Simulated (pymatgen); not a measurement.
# CaNi₅H: X-ray and neutron lines compared

CaNi₅H in the orthorhombic space group Amm2; a = 3.945 Å, b = 5.004 Å and c = 8.518 Å (computed by DFT). The two patterns below are simulations from the same structure, for Cu Kα₁ radiation (1.5406 Å) and neutrons of 1.494 Å (without magnetic scattering). The axis Q = 4π sin θ/λ doesn’t depend on the wavelength, so lines of the same planes stand at the same place.

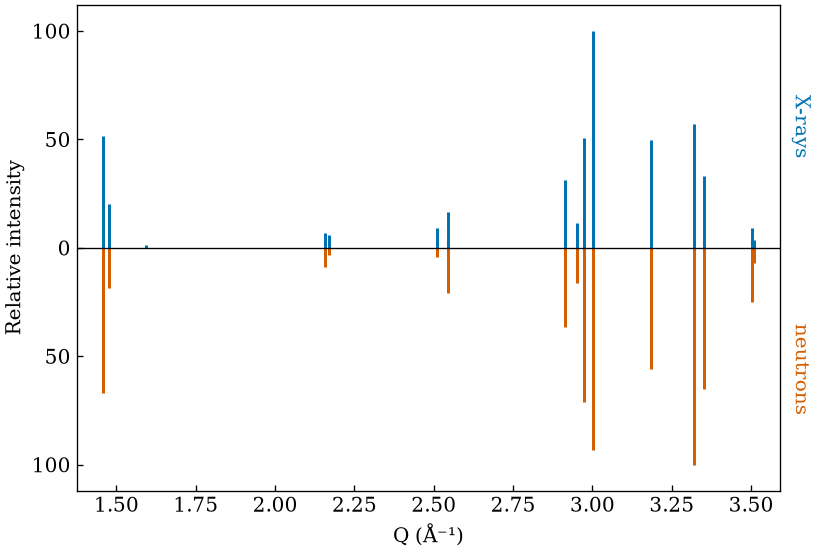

In the range that both cover, (113) (d = 2.093 Å) is the strongest line with X-rays and (122) (d = 1.893 Å) with neutrons. (122) goes from 57 % with X-rays to 100 % with neutrons. X-rays scatter from electrons, so Ni with 28 of them outweighs H with 1, and the atoms' scattering falls off towards high Q. Neutrons scatter from nuclei, without such a fall-off, and with scattering lengths that have nothing to do with the number of electrons: 10.3 fm for Ni, 4.7 fm for Ca and −3.7 fm for H. The negative sign of H means a phase opposite to that of the other nuclei. Both patterns are scaled to their strongest line in the range shown; lines under about 0.5 % are missing. The structure is taken as given: this run doesn't tell whether it is the form that the compound takes at room conditions.

Measured cost of the runs behind these results (pymatgen, CaNi5H), all on 1 thread of Arm Neoverse V2, shared host:

| run | wall time |
| --- | --- |
| X-ray powder pattern | 1.3 s |
| neutron powder pattern | 1.3 s |
